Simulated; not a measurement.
# F3H2NSn: single points with varied inputs

Aim: run F3H2NSn under a spread of inputs, and see what each costs and gives.

Method: the settings change from run to run; program: unnamed code, Gaussian basis.

**1. The molecule**

The structure was relaxed beforehand with PBE0-D4 in a triple-zeta def2 set. Sn takes a core potential in def2 sets; no spin-orbit term is included.

7 atoms, charge 0, spin multiplicity 1.

Atoms are counted from 1 here; the program's logs count them from 0.

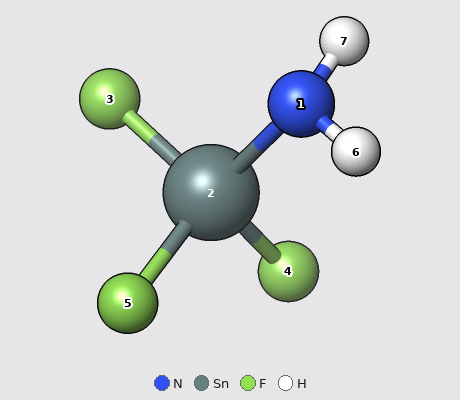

The structure; nitrogen blue, tin teal, fluorine green, hydrogen white; atoms are numbered from 1 in the order of the file.

**2. B97/def2-SVPD**

Set apart from the defaults: multiplicity 3, restricted open-shell orbitals.

File in.yaml:

```yaml
crystal:
  periodic: [false, false, false]
  atoms:
    - {symbol: N, position_ang: [-0.459711, 1.075236, 0.625189]}
    - {symbol: Sn, position_ang: [0.373931, -0.508603, -0.224946]}
    - {symbol: F, position_ang: [0.825179, -1.795531, 1.082029]}
    - {symbol: F, position_ang: [-0.645295, -1.458482, -1.512232]}
    - {symbol: F, position_ang: [1.955587, -0.016043, -1.132270]}
    - {symbol: H, position_ang: [-0.701935, 1.795610, -0.044379]}
    - {symbol: H, position_ang: [-1.286455, 0.839713, 1.160911]}
basis:
  gaussian: {orbitals: def2-SVPD}
magnetization: {spin_polarized: false, initial_magnetization: 2}
hamiltonian: {xc: {name: B97}}
output: {forces: true}
```

Command:

```bash
dft run in.yaml --threads 4 --pin off --events-out ev --progress --plain --max-ram 10444MiB
```

What it wrote:

```text
Functional definition: B97
  name "B97"
  cite "Becke, J. Chem. Phys. 107, 8554 (1997) doi:10.1063/1.475007"
  parameter cx = 0.1943
  parameter cx0 = 0.8094
  parameter cx1 = 0.5073
  parameter cx2 = 0.7481
  parameter css0 = 0.1737
  parameter css1 = 2.3487
  parameter css2 = -2.4868
  parameter cos0 = 0.9454
  parameter cos1 = 0.7471
  parameter cos2 = -4.5961
  exchange = spin_sum(e_x_unif_s*poly(b97_u_x, cx0, cx1, cx2)) + cx*exact_x
  correlation = spin_sum(e_c_pw_same_spin*poly(b97_u_same, css0, css1, css2))
      + integral(e_c_pw_opposite_spin*poly(b97_u_opposite, cos0, cos1, cos2))
1441 factors; integrals over basis functions are off by at most 1.0e-3 eV
mean field evaluation 1: about -15484.1834 eV, gradient 6.8e1 eV
mean field evaluation 2: about -15484.2475 eV, gradient 6.8e1 eV
mean field evaluation 4: about -15488.8207 eV, gradient 3.5e1 eV
mean field evaluation 8: about -15492.4328 eV, gradient 5.3e0 eV
mean field evaluation 16: about -15492.5231 eV, gradient 2.6e-2 eV
mean field evaluation 32: about -15483.2306 eV, gradient 6.3e1 eV
mean field evaluation 64: about -15489.8940 eV, gradient 5.0e0 eV
mean field -15492.52314921 eV, -569.3397245240 hartree, gradient 1.3e-5 eV, S^2 2.000000; 3 other end points of the search recorded, 0 dependent functions left out
the calculation of the forces begins
reference -15492.52319856 eV, -569.3397263376 hartree; 30, 28 occupied and 107, 109 virtual orbitals, 1441 factors
Total energy: -15492.52319856 eV, -569.3397263376 hartree
Atom 0 at    -0.459711     1.075236     0.625189 Å, force    -2.396264     3.570807     1.669870 eV/Å
Atom 1 at     0.373931    -0.508603    -0.224946 Å, force     2.067956    -3.028636    -1.404713 eV/Å
Atom 2 at     0.825179    -1.795531     1.082029 Å, force     0.661772    -1.651838     1.984481 eV/Å
Atom 3 at    -0.645295    -1.458482    -1.512232 Å, force    -1.818645    -1.394984    -2.053371 eV/Å
Atom 4 at     1.955587    -0.016043    -1.132270 Å, force     2.254147     0.852501    -1.133561 eV/Å
Atom 5 at    -0.701935     1.795610    -0.044379 Å, force    -0.051501     1.368660    -0.217365 eV/Å
Atom 6 at    -1.286455     0.839713     1.160911 Å, force    -0.717466     0.283491     1.154659 eV/Å
Dipole moment:    -0.816805     1.212547     0.564203 e Å
```

It took 24 s on 4 threads of Arm Neoverse N1, shared host; peak memory 0.67 GiB.

Largest force 4.613 eV/Å, dipole 7.53 D.

**3. wPBEh/STO-3G**

This run has atoms shaken by 0.15 Å.

File in.yaml:

```yaml
crystal:
  periodic: [false, false, false]
  atoms:
    - {symbol: N, position_ang: [-0.497504, 1.087972, 0.705081]}
    - {symbol: Sn, position_ang: [0.223427, -0.632447, -0.219984]}
    - {symbol: F, position_ang: [0.539764, -1.834338, 1.424990]}
    - {symbol: F, position_ang: [-0.507134, -1.509354, -1.814351]}
    - {symbol: F, position_ang: [1.944019, -0.044560, -1.078213]}
    - {symbol: H, position_ang: [-0.670728, 1.802027, 0.295654]}
    - {symbol: H, position_ang: [-1.267418, 1.052187, 0.959175]}
basis:
  gaussian: {orbitals: STO-3G}
hamiltonian: {xc: {name: wPBEh}}
output: {forces: true}
```

Same command.

What it wrote:

```text
Functional definition: wPBEh
  name "wPBEh"
  cite "Heyd, Scuseria & Ernzerhof, J. Chem. Phys. 118, 8207 (2003) doi:10.1063/1.1564060"
  cite "Krukau, Vydrov, Izmaylov & Scuseria, J. Chem. Phys. 125, 224106 (2006) doi:10.1063/1.2404663"
  cite "Heyd & Scuseria, J. Chem. Phys. 120, 7274 (2004) doi:10.1063/1.1668634"
  cite "Ernzerhof & Perdew, J. Chem. Phys. 109, 3313 (1998) doi:10.1063/1.476928"
  cite "Perdew, Burke & Ernzerhof, Phys. Rev. Lett. 77, 3865 (1996) doi:10.1103/PhysRevLett.77.3865"
  parent pbe
  parameter a = 0.25
  parameter omega = 0.11/bohr
  exchange = wpbe_x - a*pbe_x_sr(omega) + a*exact_x_sr(omega)
  correlation = pbe_c
677 factors; integrals over basis functions are off by at most 3.4e-5 eV
72 factors; integrals over basis functions are off by at most 1.9e-7 eV
mean field evaluation 1: about -171834.1864 eV, gradient 3.1e1 eV
mean field evaluation 2: about -171833.0407 eV, gradient 3.6e1 eV
mean field evaluation 4: about -171838.5191 eV, gradient 1.9e0 eV
mean field evaluation 8: about -171838.4953 eV, gradient 7.9e-2 eV
mean field -171838.49535743 eV, -6314.9482280698 hartree, gradient 1.1e-5 eV, S^2 0.000000; 0 other end points of the search recorded, 0 dependent functions left out
the calculation of the forces begins
reference -171838.49537481 eV, -6314.9482287086 hartree; 43, 43 occupied and 6, 6 virtual orbitals, 677 factors
Total energy: -171838.49537481 eV, -6314.9482287086 hartree
Atom 0 at    -0.497504     1.087972     0.705081 Å, force    22.438311   -14.273148    -0.115909 eV/Å
Atom 1 at     0.223427    -0.632447    -0.219984 Å, force     1.637797     1.126115     1.351520 eV/Å
Atom 2 at     0.539764    -1.834338     1.424990 Å, force    -0.527235     1.447096    -2.330501 eV/Å
Atom 3 at    -0.507134    -1.509354    -1.814351 Å, force     0.142556     0.501846     1.161646 eV/Å
Atom 4 at     1.944019    -0.044560    -1.078213 Å, force    -1.833014    -0.668619     1.040606 eV/Å
Atom 5 at    -0.670728     1.802027     0.295654 Å, force    -0.288910    15.845817   -10.535507 eV/Å
Atom 6 at    -1.267418     1.052187     0.959175 Å, force   -21.569505    -3.979107     9.428145 eV/Å
Dipole moment:    -0.458689     0.026500    -0.152667 e Å
```

Run time: 1.6 s. Hardware: 4 threads of Arm Neoverse N1, shared host.

Largest force 26.593 eV/Å, dipole 2.33 D.

**4. wB97X/def2-mTZVPP**

This run has charge +1, multiplicity 2, restricted open-shell orbitals, atoms shaken by 0.08 Å.

File in.yaml:

```yaml
crystal:
  periodic: [false, false, false]
  atoms:
    - {symbol: N, position_ang: [-0.465472, 1.173548, 0.510489]}
    - {symbol: Sn, position_ang: [0.390299, -0.405345, -0.070790]}
    - {symbol: F, position_ang: [0.740536, -1.841315, 0.939883]}
    - {symbol: F, position_ang: [-0.661866, -1.495867, -1.392118]}
    - {symbol: F, position_ang: [1.971825, 0.034213, -1.131238]}
    - {symbol: H, position_ang: [-0.677250, 1.813311, -0.008271]}
    - {symbol: H, position_ang: [-1.314580, 0.950638, 1.165287]}
basis:
  gaussian: {orbitals: def2-mTZVPP}
total_charge: 1
magnetization: {spin_polarized: false, initial_magnetization: 1}
hamiltonian: {xc: {name: wB97X}}
```

The command is unchanged.

What it wrote:

```text
Functional definition: wB97X
  name "wB97X"
  cite "Chai & Head-Gordon, J. Chem. Phys. 128, 084106 (2008) doi:10.1063/1.2834918"
  cite "Becke, J. Chem. Phys. 107, 8554 (1997) doi:10.1063/1.475007"
  parameter omega = 0.3/bohr
  parameter cx = 0.157706
  parameter cx1 = 0.726479
  parameter cx2 = 1.04760
  parameter cx3 = -5.70635
  parameter cx4 = 13.2794
  parameter css1 = -4.33879
  parameter css2 = 18.2308
  parameter css3 = -31.7430
  parameter css4 = 17.2901
  parameter cos1 = 2.37031
  parameter cos2 = -11.3995
  parameter cos3 = 6.58405
  parameter cos4 = -3.78132
  # The coefficients of nought are those of the uniform gas.
  exchange = spin_sum(e_x_unif_sr(omega)*poly(b97_u_x, 1 - cx, cx1, cx2, cx3, cx4)) + cx*exact_x_sr(omega)
      + exact_x_lr(omega)
  correlation = spin_sum(e_c_pw_same_spin*poly(b97_u_same, 1, css1, css2, css3, css4))
      + integral(e_c_pw_opposite_spin*poly(b97_u_opposite, 1, cos1, cos2, cos3, cos4))
1117 factors; their error is unknown
323 factors; integrals over basis functions are off by at most 5.2e-6 eV
mean field evaluation 1: about -15481.9245 eV, gradient 1.0e2 eV
mean field evaluation 2: about -15447.5110 eV, gradient 1.7e2 eV
mean field evaluation 4: about -15496.6562 eV, gradient 7.6e0 eV
mean field evaluation 8: about -15496.8503 eV, gradient 2.7e-1 eV
mean field evaluation 16: about -15496.9019 eV, gradient 7.5e-4 eV
mean field evaluation 32: about -15482.0786 eV, gradient 9.1e1 eV
mean field -15496.90194564 eV, -569.5006423248 hartree, gradient 6.8e-5 eV, S^2 0.750000; 2 other end points of the search recorded, 0 dependent functions left out
reference -15496.90191628 eV, -569.5006412459 hartree; 29, 28 occupied and 113, 114 virtual orbitals, 1117 factors
Total energy: -15496.90191628 eV, -569.5006412459 hartree
```

It took 17 s on 4 threads of Arm Neoverse N1, shared host; peak memory 0.72 GiB.

**5. wB97X/def2-SVPD**

Set apart from the defaults: atoms shaken by 0.08 Å, density fitting with def2-universal-jkfit, the search for lower states set to off.

File in.yaml:

```yaml
crystal:
  periodic: [false, false, false]
  atoms:
    - {symbol: N, position_ang: [-0.383865, 1.142132, 0.700684]}
    - {symbol: Sn, position_ang: [0.433914, -0.647016, -0.190024]}
    - {symbol: F, position_ang: [0.763412, -1.766434, 1.124814]}
    - {symbol: F, position_ang: [-0.616129, -1.472131, -1.613128]}
    - {symbol: F, position_ang: [1.879463, -0.005743, -1.106092]}
    - {symbol: H, position_ang: [-0.797724, 1.905392, 0.208040]}
    - {symbol: H, position_ang: [-1.295573, 0.907604, 1.251327]}
basis:
  gaussian: {orbitals: def2-SVPD, fitting: {mean_field: def2-universal-jkfit}}
hamiltonian: {xc: {name: wB97X}}
scf: {lower_state_search: off}
output: {forces: true}
```

Same command.

What it wrote:

```text
Functional definition: wB97X
  name "wB97X"
  cite "Chai & Head-Gordon, J. Chem. Phys. 128, 084106 (2008) doi:10.1063/1.2834918"
  cite "Becke, J. Chem. Phys. 107, 8554 (1997) doi:10.1063/1.475007"
  parameter omega = 0.3/bohr
  parameter cx = 0.157706
  parameter cx1 = 0.726479
  parameter cx2 = 1.04760
  parameter cx3 = -5.70635
  parameter cx4 = 13.2794
  parameter css1 = -4.33879
  parameter css2 = 18.2308
  parameter css3 = -31.7430
  parameter css4 = 17.2901
  parameter cos1 = 2.37031
  parameter cos2 = -11.3995
  parameter cos3 = 6.58405
  parameter cos4 = -3.78132
  # The coefficients of nought are those of the uniform gas.
  exchange = spin_sum(e_x_unif_sr(omega)*poly(b97_u_x, 1 - cx, cx1, cx2, cx3, cx4)) + cx*exact_x_sr(omega)
      + exact_x_lr(omega)
  correlation = spin_sum(e_c_pw_same_spin*poly(b97_u_same, 1, css1, css2, css3, css4))
      + integral(e_c_pw_opposite_spin*poly(b97_u_opposite, 1, cos1, cos2, cos3, cos4))
these checks for a lower state are left out or cut short: stability, starts, cluster_reference, orbital_swaps, neighbouring_geometries, increment
562 factors; integrals over basis functions are off by at most 2.2e-1 eV
562 factors; integrals over basis functions are off by at most 1.5e-5 eV
mean field evaluation 1: about -15490.2577 eV, gradient 6.7e1 eV
mean field evaluation 2: about -15488.5343 eV, gradient 7.8e1 eV
mean field evaluation 4: about -15498.0898 eV, gradient 2.2e0 eV
mean field evaluation 8: about -15498.0940 eV, gradient 5.8e-2 eV
mean field evaluation 16: about -15498.0940 eV, gradient 1.7e-5 eV
mean field -15498.09402768 eV, -569.5444505319 hartree, gradient 5.7e-6 eV, S^2 0.000000; 0 other end points of the search recorded, 0 dependent functions left out
the calculation of the forces begins
reference -15498.09398480 eV, -569.5444489560 hartree; 29, 29 occupied and 108, 108 virtual orbitals, 562 factors
Total energy: -15498.09398480 eV, -569.5444489560 hartree
Atom 0 at    -0.383865     1.142132     0.700684 Å, force    -1.826169    -2.819516     1.697139 eV/Å
Atom 1 at     0.433914    -0.647016    -0.190024 Å, force    -5.024845     5.615031    -2.888746 eV/Å
Atom 2 at     0.763412    -1.766434     1.124814 Å, force     1.230482    -4.036263     4.395705 eV/Å
Atom 3 at    -0.616129    -1.472131    -1.613128 Å, force     0.281505    -0.011813     0.528424 eV/Å
Atom 4 at     1.879463    -0.005743    -1.106092 Å, force     2.597935     0.734616    -1.406054 eV/Å
Atom 5 at    -0.797724     1.905392     0.208040 Å, force     0.430258     0.653448    -1.574572 eV/Å
Atom 6 at    -1.295573     0.907604     1.251327 Å, force     2.310835    -0.135502    -0.751896 eV/Å
Dipole moment:    -0.333018     0.202357     0.285802 e Å
Checks for a lower state left out: stability, starts, cluster_reference, orbital_swaps, neighbouring_geometries, increment
```

Run time: 3.7 s. Hardware: 4 threads of Arm Neoverse N1, shared host; peak memory 0.26 GiB.

Largest force 8.070 eV/Å, dipole 2.32 D.

**6. wB97M-V/def2-TZVPP**

File in.yaml:

```yaml
crystal:
  periodic: [false, false, false]
  atoms:
    - {symbol: N, position_ang: [-0.459711, 1.075236, 0.625189]}
    - {symbol: Sn, position_ang: [0.373931, -0.508603, -0.224946]}
    - {symbol: F, position_ang: [0.825179, -1.795531, 1.082029]}
    - {symbol: F, position_ang: [-0.645295, -1.458482, -1.512232]}
    - {symbol: F, position_ang: [1.955587, -0.016043, -1.132270]}
    - {symbol: H, position_ang: [-0.701935, 1.795610, -0.044379]}
    - {symbol: H, position_ang: [-1.286455, 0.839713, 1.160911]}
basis:
  gaussian: {orbitals: def2-TZVPP}
hamiltonian: {xc: {name: wB97M-V}}
output: {forces: true}
```

Launched as before.

What it wrote:

```text
Functional definition: wB97M-V
  name "wB97M-V"
  cite "Mardirossian & Head-Gordon, J. Chem. Phys. 144, 214110 (2016) doi:10.1063/1.4952647"
  cite "Becke, J. Chem. Phys. 107, 8554 (1997) doi:10.1063/1.475007"
  cite "Vydrov & Van Voorhis, J. Chem. Phys. 133, 244103 (2010) doi:10.1063/1.3521275"
  # Of w^i u^j: cxij and so on, Table III.
  parameter omega = 0.3/bohr
  parameter cx = 0.15
  parameter cx01 = 1.007
  parameter cx10 = 0.259
  parameter css00 = 0.443
  parameter css04 = -1.437
  parameter css10 = -4.535
  parameter css20 = -3.390
  parameter css43 = 4.278
  parameter cos00 = 1.000
  parameter cos10 = 1.358
  parameter cos20 = 2.924
  parameter cos21 = -8.812
  parameter cos60 = -1.390
  parameter cos61 = 9.142
  parameter b = 6.0
  parameter c = 0.01
  gx(w, u) = 1 - cx + cx01*u + cx10*w
  gss(w, u) = css00 + css04*u^4 + css10*w + css20*w^2 + css43*w^4*u^3
  gos(w, u) = cos00 + cos10*w + (cos20 + cos21*u)*w^2 + (cos60 + cos61*u)*w^6
  exchange = spin_sum(e_x_unif_sr(omega)*gx(b97_w, b97_u_x)) + cx*exact_x_sr(omega) + exact_x_lr(omega)
  correlation = spin_sum(e_c_pw_mod_same_spin*gss(b97_w, b97_u_same))
      + integral(e_c_pw_mod_opposite_spin*gos(b97_w_opposite, b97_u_opposite)) + vv10(b, c)
1173 factors; their error is unknown
237 factors; integrals over basis functions are off by at most 5.2e-6 eV
mean field evaluation 1: about -15500.2874 eV, gradient 7.0e1 eV
mean field evaluation 2: about -15498.5880 eV, gradient 8.2e1 eV
mean field evaluation 4: about -15508.1923 eV, gradient 2.3e0 eV
mean field evaluation 8: about -15508.2655 eV, gradient 3.4e-2 eV
mean field evaluation 16: about -15508.2655 eV, gradient 4.4e-5 eV
mean field -15508.26551297 eV, -569.9182457219 hartree, gradient 4.4e-5 eV, S^2 0.000000; 0 other end points of the search recorded, 0 dependent functions left out
the calculation of the forces begins
reference -15508.26557391 eV, -569.9182479613 hartree; 29, 29 occupied and 173, 173 virtual orbitals, 1173 factors
Total energy: -15508.26557391 eV, -569.9182479613 hartree
Atom 0 at    -0.459711     1.075236     0.625189 Å, force    -0.046619    -0.050562    -0.062894 eV/Å
Atom 1 at     0.373931    -0.508603    -0.224946 Å, force    -0.024837     0.050073     0.027525 eV/Å
Atom 2 at     0.825179    -1.795531     1.082029 Å, force     0.006488    -0.029596     0.025087 eV/Å
Atom 3 at    -0.645295    -1.458482    -1.512232 Å, force    -0.007099     0.000138    -0.003226 eV/Å
Atom 4 at     1.955587    -0.016043    -1.132270 Å, force     0.031542     0.008928    -0.022871 eV/Å
Atom 5 at    -0.701935     1.795610    -0.044379 Å, force     0.003080    -0.017454     0.053636 eV/Å
Atom 6 at    -1.286455     0.839713     1.160911 Å, force     0.037445     0.038472    -0.017257 eV/Å
Dipole moment:    -0.530106     0.545571     0.174323 e Å
```

Wall time 12 s (4 threads of Arm Neoverse N1, shared host); peak memory 0.61 GiB.

Largest force 0.093 eV/Å, dipole 3.75 D.

**7. wPBEh/def2-mTZVPP**

Options: the search for lower states set to full.

Edit in.yaml of step 6 so:

```diff
@@ -11,4 +11,5 @@
 basis:
-  gaussian: {orbitals: def2-TZVPP}
-hamiltonian: {xc: {name: wB97M-V}}
+  gaussian: {orbitals: def2-mTZVPP}
+hamiltonian: {xc: {name: wPBEh}}
+scf: {lower_state_search: full}
 output: {forces: true}
```

Same command.

What it wrote:

```text
Functional definition: wPBEh
  name "wPBEh"
  cite "Heyd, Scuseria & Ernzerhof, J. Chem. Phys. 118, 8207 (2003) doi:10.1063/1.1564060"
  cite "Krukau, Vydrov, Izmaylov & Scuseria, J. Chem. Phys. 125, 224106 (2006) doi:10.1063/1.2404663"
  cite "Heyd & Scuseria, J. Chem. Phys. 120, 7274 (2004) doi:10.1063/1.1668634"
  cite "Ernzerhof & Perdew, J. Chem. Phys. 109, 3313 (1998) doi:10.1063/1.476928"
  cite "Perdew, Burke & Ernzerhof, Phys. Rev. Lett. 77, 3865 (1996) doi:10.1103/PhysRevLett.77.3865"
  parent pbe
  parameter a = 0.25
  parameter omega = 0.11/bohr
  exchange = wpbe_x - a*pbe_x_sr(omega) + a*exact_x_sr(omega)
  correlation = pbe_c
1187 factors; their error is unknown
80 factors; integrals over basis functions are off by at most 2.7e-7 eV
mean field evaluation 1: about -15492.0773 eV, gradient 8.2e1 eV
mean field evaluation 2: about -15470.0325 eV, gradient 1.4e2 eV
mean field evaluation 4: about -15502.7956 eV, gradient 5.7e0 eV
mean field evaluation 8: about -15502.8417 eV, gradient 3.4e-2 eV
mean field evaluation 16: about -15492.1776 eV, gradient 8.2e1 eV
mean field -15502.94098747 eV, -569.7225730187 hartree, gradient 8.3e-5 eV, S^2 0.000000; 1 other end points of the search recorded, 0 dependent functions left out
the calculation of the forces begins
reference -15502.94103491 eV, -569.7225747622 hartree; 29, 29 occupied and 113, 113 virtual orbitals, 1187 factors
Total energy: -15502.94103491 eV, -569.7225747622 hartree
Atom 0 at    -0.459711     1.075236     0.625189 Å, force     0.001073     0.261432     0.207763 eV/Å
Atom 1 at     0.373931    -0.508603    -0.224946 Å, force    -0.194845     0.215399     0.075248 eV/Å
Atom 2 at     0.825179    -1.795531     1.082029 Å, force     0.124455    -0.362090     0.385243 eV/Å
Atom 3 at    -0.645295    -1.458482    -1.512232 Å, force    -0.278007    -0.273108    -0.362690 eV/Å
Atom 4 at     1.955587    -0.016043    -1.132270 Å, force     0.452773     0.154440    -0.257710 eV/Å
Atom 5 at    -0.701935     1.795610    -0.044379 Å, force    -0.048957     0.008336    -0.031897 eV/Å
Atom 6 at    -1.286455     0.839713     1.160911 Å, force    -0.056493    -0.004408    -0.015955 eV/Å
Dipole moment:    -0.519303     0.551254     0.184061 e Å
```

It took 4.2 s on 4 threads of Arm Neoverse N1, shared host; peak memory 0.36 GiB.

Largest force 0.543 eV/Å, dipole 3.74 D.

**8. CAM-B3LYP/def2-TZVPP**

This run has D3(BJ) dispersion.

Edit in.yaml of step 7 so:

```diff
@@ -11,5 +11,3 @@
 basis:
-  gaussian: {orbitals: def2-mTZVPP}
-hamiltonian: {xc: {name: wPBEh}}
-scf: {lower_state_search: full}
-output: {forces: true}
+  gaussian: {orbitals: def2-TZVPP}
+hamiltonian: {xc: {name: CAM-B3LYP}, dispersion: d3bj}
```

The command is unchanged.

What it wrote:

```text
Functional definition: CAM-B3LYP
  name "CAM-B3LYP"
  cite "Yanai, Tew & Handy, Chem. Phys. Lett. 393, 51 (2004) doi:10.1016/j.cplett.2004.06.011"
  cite "Iikura, Tsuneda, Yanai & Hirao, J. Chem. Phys. 115, 3540 (2001) doi:10.1063/1.1383587"
  cite "Becke, Phys. Rev. A 38, 3098 (1988) doi:10.1103/PhysRevA.38.3098"
  cite "Lee, Yang & Parr, Phys. Rev. B 37, 785 (1988) doi:10.1103/PhysRevB.37.785"
  cite "Vosko, Wilk & Nusair, Can. J. Phys. 58, 1200 (1980) doi:10.1139/p80-159"
  parameter alpha = 0.19
  parameter beta = 0.46
  parameter omega = 0.33/bohr
  parameter ac = 0.81
  # Exact exchange under (alpha + beta erf(omega r))/r, Becke's under what is left of 1/r.
  exchange = (1 - alpha - beta)*b88_x + beta*b88_x_sr(omega) + alpha*exact_x + beta*exact_x_lr(omega)
  correlation = (1 - ac)*vwn5_c + ac*lyp_c
1173 factors; their error is unknown
249 factors; integrals over basis functions are off by at most 7.5e-6 eV
mean field evaluation 1: about -15499.3097 eV, gradient 7.9e1 eV
mean field evaluation 2: about -15491.3071 eV, gradient 1.1e2 eV
mean field evaluation 4: about -15509.1073 eV, gradient 3.3e0 eV
mean field evaluation 8: about -15509.1244 eV, gradient 1.7e-2 eV
mean field evaluation 16: about -15509.2016 eV, gradient 5.1e-5 eV
mean field -15509.20159315 eV, -569.9526460338 hartree, gradient 5.1e-5 eV, S^2 0.000000; 0 other end points of the search recorded, 0 dependent functions left out
reference -15509.20172135 eV, -569.9526507451 hartree; 29, 29 occupied and 173, 173 virtual orbitals, 1173 factors
Total energy: -15509.29728175 eV, -569.9561625251 hartree
```

Run time: 3.5 s. Hardware: 4 threads of Arm Neoverse N1, shared host; peak memory 0.39 GiB.

(Part 1 of 2 ends here.)
